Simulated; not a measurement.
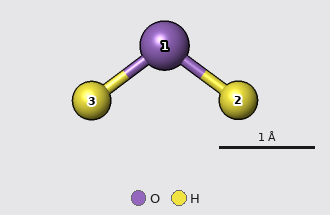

*The structure as given in the input (ball-and-stick view, seen on its broad side; atoms are numbered from 1 in the order of the input).*

Bond lengths as drawn: H–O 0.96 to 0.97 Å.

**Run report: H2O, geometry relaxation**

System: H2O.
Method: RKS PBE0-D4/def2-TZVP.

Figures and captions count atoms from 1; the log counts them from 0 in places.

## The input
```yaml
crystal:
  periodic: [false, false, false]
  atoms:
    - {symbol: O, position_ang: [2.142493, 0.308902, 0.303727]}
    - {symbol: H, position_ang: [1.803123, -0.190183, -0.454234]}
    - {symbol: H, position_ang: [2.810699, 0.907400, -0.046935]}
basis:
  gaussian: {orbitals: def2-TZVP}
hamiltonian: {xc: pbe0, dispersion: d4}
relax: {f_tol: 0.005, max_steps: 200}
```

Machine: 8 threads of Arm Neoverse V1, 23 GiB of memory available, shared host.

Run as:
```bash
dft run in.yaml --threads 8 --pin off --events-out ev --progress --plain --max-ram 19148MiB
```

## The program's output
```
Functional definition: PBE0
  name "PBE0"
  cite "Adamo & Barone, J. Chem. Phys. 110, 6158 (1999) doi:10.1063/1.478522"
  cite "Perdew, Burke & Ernzerhof, Phys. Rev. Lett. 77, 3865 (1996) doi:10.1103/PhysRevLett.77.3865"
  parent pbe
  parameter a = 0.25
  parameter kappa = 0.804
  parameter beta = 0.06672455060314922
  exchange = (1 - a)*pbe_x(kappa = kappa, mu = beta*pi^2/3) + a*exact_x
  correlation = pbe_c(beta = beta)
239 factors; their error is unknown
mean field evaluation 1: about -2074.4250 eV, gradient 5.0e1 eV
mean field evaluation 2: about -2069.5369 eV, gradient 7.3e1 eV
mean field evaluation 4: about -2078.3256 eV, gradient 1.7e-1 eV
mean field evaluation 8: about -2078.3292 eV, gradient 2.5e-1 eV
mean field -2078.32930571 eV, -76.3771932428 hartree, gradient 1.6e-5 eV, S^2 0.000000; 0 other end points of the search recorded, 0 dependent functions left out
the calculation of the forces begins
reference -2078.32931982 eV, -76.3771937613 hartree; 5, 5 occupied and 38, 38 virtual orbitals, 239 factors
relax step   1: F+E_penalty+E_count = -2078.33357469 eV  Δ(F+E_penalty+E_count) = +0.000e0 eV  max|allowed force component| = 3.349e-1 eV/Å  Δτ_max = 0.0000 Å  (22 SCF iters, accepted)
these checks for a lower state are left out or cut short: starts, cluster_reference, orbital_swaps, neighbouring_geometries, increment
239 factors; their error is unknown
mean field evaluation 16: about -2078.3286 eV, gradient 6.5e-1 eV
mean field -2078.33280697 eV, -76.3773219117 hartree, gradient 1.2e-5 eV, S^2 0.000000; 0 other end points of the search recorded, 0 dependent functions left out
the calculation of the forces begins
reference -2078.33282098 eV, -76.3773224265 hartree; 5, 5 occupied and 38, 38 virtual orbitals, 239 factors
relax step   2: F+E_penalty+E_count = -2078.33706314 eV  Δ(F+E_penalty+E_count) = -3.488e-3 eV  max|allowed force component| = 7.361e-2 eV/Å  Δτ_max = 0.0082 Å  (26 SCF iters, accepted)
these checks for a lower state are left out or cut short: starts, cluster_reference, orbital_swaps, neighbouring_geometries, increment
239 factors; their error is unknown
mean field -2078.33307310 eV, -76.3773316915 hartree, gradient 1.2e-5 eV, S^2 0.000000; 0 other end points of the search recorded, 0 dependent functions left out
the calculation of the forces begins
reference -2078.33308711 eV, -76.3773322064 hartree; 5, 5 occupied and 38, 38 virtual orbitals, 239 factors
relax step   3: F+E_penalty+E_count = -2078.33732965 eV  Δ(F+E_penalty+E_count) = -2.665e-4 eV  max|allowed force component| = 1.181e-2 eV/Å  Δτ_max = 0.0039 Å  (28 SCF iters, accepted)
these checks for a lower state are left out or cut short: starts, cluster_reference, orbital_swaps, neighbouring_geometries, increment
239 factors; their error is unknown
mean field evaluation 32: about -2078.3295 eV, gradient 2.5e-1 eV
mean field -2078.33307680 eV, -76.3773318277 hartree, gradient 1.2e-5 eV, S^2 0.000000; 0 other end points of the search recorded, 0 dependent functions left out
the calculation of the forces begins
reference -2078.33309081 eV, -76.3773323423 hartree; 5, 5 occupied and 38, 38 virtual orbitals, 239 factors
relax step   4: F+E_penalty+E_count = -2078.33733263 eV  Δ(F+E_penalty+E_count) = -2.981e-6 eV  max|allowed force component| = 8.882e-5 eV/Å  Δτ_max = 0.0003 Å  (27 SCF iters, accepted)
```

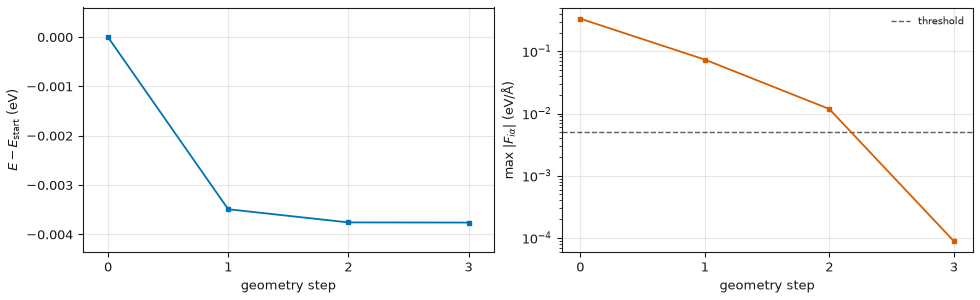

*Progress of the relaxation, step by step (the first geometry is step 0 here and step 1 in the log).*

Over 3 geometry steps the energy falls by 0.004 eV. The largest force component goes from 0.33 to under 0.0001 eV/Å. The largest move after the best rigid fit is that of H2, 0.012 Å. By element the largest moves are H 0.012 Å, O 0.003 Å. Among the contacts that change: O1–H2 0.969 → 0.960 Å. (Atoms are counted from 1 in the order of the input.)

```
239 factors; their error is unknown
mean field -2078.33307680 eV, -76.3773318277 hartree, gradient 1.2e-5 eV, S^2 0.000000; 1 other end points of the search recorded, 0 dependent functions left out
the calculation of the forces begins
reference -2078.33309081 eV, -76.3773323423 hartree; 5, 5 occupied and 38, 38 virtual orbitals, 239 factors
Total energy: -2078.33734663 eV, -76.3774887411 hartree
Atom 0 at     2.140515     0.307266     0.305417 Å, force    -0.000041    -0.000059    -0.000082 eV/Å
Atom 1 at     1.810898    -0.181803    -0.451524 Å, force     0.000048     0.000067     0.000089 eV/Å
Atom 2 at     2.804901     0.900656    -0.051335 Å, force    -0.000006    -0.000008    -0.000007 eV/Å
Dipole moment:     0.123439     0.038466    -0.410650 e Å
```

## Trajectory as extended XYZ (Å, eV, eV/Å), 4 frames, from step=1 to step=4
```
3
Properties=species:S:1:pos:R:3:forces:R:3 step=1 energy=-2078.33358
O     2.1425    0.3089    0.3037   -0.0785  -0.1447  -0.3156
H     1.8031   -0.1902   -0.4542    0.2432   0.3143   0.3349
H     2.8107    0.9074   -0.0469   -0.1647  -0.1696  -0.0194
3
Properties=species:S:1:pos:R:3:forces:R:3 step=2 energy=-2078.33706
O     2.1413    0.3077    0.3038   -0.0295  -0.0360  -0.0307
H     1.8084   -0.1844   -0.4518    0.0617   0.0736   0.0558
H     2.8067    0.9028   -0.0495   -0.0322  -0.0376  -0.0250
3
Properties=species:S:1:pos:R:3:forces:R:3 step=3 energy=-2078.33733
O     2.1404    0.3072    0.3057    0.0039   0.0015  -0.0118
H     1.8111   -0.1816   -0.4516   -0.0015  -0.0003   0.0059
H     2.8048    0.9005   -0.0516   -0.0024  -0.0012   0.0059
3
Properties=species:S:1:pos:R:3:forces:R:3 step=4 energy=-2078.33733
O     2.1405    0.3073    0.3054    0.0000  -0.0001  -0.0001
H     1.8109   -0.1818   -0.4515    0.0000   0.0001   0.0001
H     2.8049    0.9007   -0.0513    0.0000   0.0000   0.0000
```

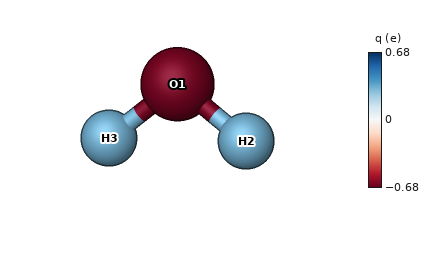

*Mulliken charges, as the colour of each atom (ball-and-stick view, seen at a tilt; atoms are numbered from 1 in the order of the input; Mulliken charges depend strongly on the basis).*

By element: O −0.65 and H +0.32 e.

## Results in brief

| quantity | value |
| --- | --- |
| outcome | converged |
| total energy | −2078.3373 eV |
| mean-field energy | −2078.3331 eV |
| dispersion energy | −0.0043 eV |
| SCF solution under orbital rotations | stable |
| largest force (length of the vector) at the end | under 0.001 eV/Å |
| dipole moment | 2.07 D |
| wall time | 0.55 s (CPU time 2.2 s) |
| peak memory | 0.49 GiB |
